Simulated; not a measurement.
The crystal is CaSnO3 (R-3).

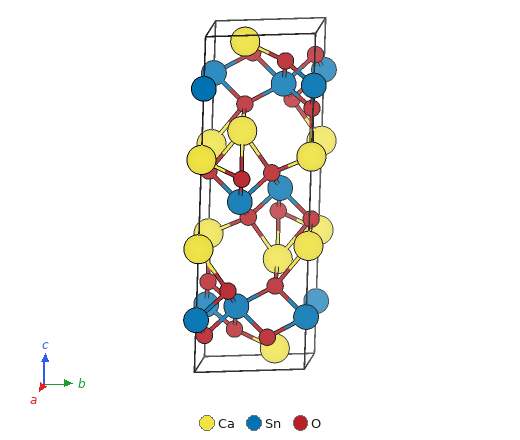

The structure (calcium yellow, tin blue, oxygen red). Bonds to atoms that aren't drawn are left out. Some periodic images of atoms are drawn too.

```yaml
crystal:
  lattice:
    - [2.74352, 1.58397, 5.09550]
    - [-2.74352, 1.58397, 5.09550]
    - [0.00000, -3.16794, 5.09550]
  atoms:
    - { symbol: Ca, position: [0.63300, 0.63300, 0.63300] }
    - { symbol: Ca, position: [0.36700, 0.36700, 0.36700] }
    - { symbol: Sn, position: [0.84470, 0.84470, 0.84470] }
    - { symbol: Sn, position: [0.15530, 0.15530, 0.15530] }
    - { symbol: O, position: [0.80000, 0.04000, 0.44700] }
    - { symbol: O, position: [0.04000, 0.44700, 0.80000] }
    - { symbol: O, position: [0.44700, 0.80000, 0.04000] }
    - { symbol: O, position: [0.20000, 0.96000, 0.55300] }
    - { symbol: O, position: [0.96000, 0.55300, 0.20000] }
    - { symbol: O, position: [0.55300, 0.20000, 0.96000] }
```

The cell and positions come from the Crystallography Open Database and are kept as given unless a step says otherwise. PAW set soft_2, made with PBE.

Gaps computed with an electronic-structure code without a self-energy: LDA 3.24 eV and LDA+SOC 3.24 eV. The mean ε∞ by LDA perturbation theory is 3.78.

What gap should G0W0 on LDA give (4×4×4 mesh, 853 empty bands, screening to 200 eV, default PAW files)?

About 5.16 eV: on its mesh the run moves the gap from 3.27 eV by +1.92 eV, and the mesh misses the edges by 0.03 eV. One-shot corrections scale roughly with one over ε∞, here 0.26. Bands and cutoff are finite, so the gap is not at the basis limit. The miss can reach some tenths of an eV and take either sign; the mesh is an error of its own. The many-body steps are scalar-relativistic: spin-orbit coupling is not in them.

Measured cost of this study's runs, whether or not they are used above (CaSnO3, 10 atoms, cutoff 420 eV), all on 1 × NVIDIA H100 80GB HBM3 (shared by up to 3 runs) with 3 threads of AMD EPYC 7R13 (Zen 3), shared host:

| run | level | k-mesh | empty bands | screening cutoff | frequencies | wall time |
| --- | --- | --- | --- | --- | --- | --- |
| SCF and bands | LDA | 6×6×6 | – | – | – | 2.4 s |
| G0W0 | LDA | 4×4×4 | 853 | 200 eV | contour deformation | 86 s |
| SCF and bands | LDA, spin-orbit | 6×6×6 | – | – | – | 6.8 s |
| dielectric response | LDA | 6×6×6 | – | – | – | 1.9 min |

[Paths, hosts, dates, memory and timing lines, banners, echoed tables and standing remarks are left out of the program output.]

[Logs are printed without paths, hosts, clocks, repeated set-up lines and the standing remarks that a program may print on its own settings, such as how far it seeks lower states.]

[Runs of the session that timed out or met a known fault of the program may be left out.]

[Cells called generated may have been cut or substituted from an entry of the Crystallography Open Database or the Materials Project.]

[Hosts, paths, dates, database ids (printed as entryN), source tags and the programs' standing remarks are cut or masked in the printed files.]
